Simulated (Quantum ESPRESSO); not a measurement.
# How the atoms sit in LaFeAsO

LaFeAsO (space group P4/nmm, No. 129), a = 4.022 Å and c = 8.517 Å. Cell and atoms were relaxed with PBE with D3(BJ) dispersion in Quantum ESPRESSO.

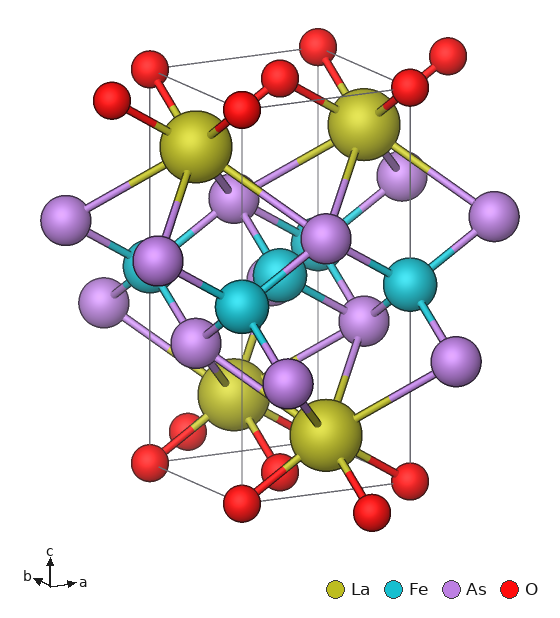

The frame is the conventional cell. Atoms beyond the cell are drawn where they complete the neighbours of those inside.

Around each La lie four O and four As, at the corners of a distorted square antiprism, four at 2.36 Å and four at 3.36 Å. Each Fe has four As neighbours, 2.36 Å away, at the corners of a distorted tetrahedron. The FeAs₄ tetrahedra share edges and corners with one another. Each As is bound to four Fe and four La. Each O is bound to four La. Taken together, the bonds run through the whole crystal in three dimensions.

With 2 formula units in a cell of 137.8 Å³ the density is 6.89 g/cm³.

Cost of the run (Quantum ESPRESSO's pw.x, cell relaxation, PBE+D3(BJ), spin-polarised, LaFeAsO, 8 atoms, k-mesh 6×6×4, cutoff 612.3 eV): 43 min of wall time on 4 MPI ranks of Arm Neoverse V1, shared host.

[This study's Quantum ESPRESSO runs used version 7.5.]
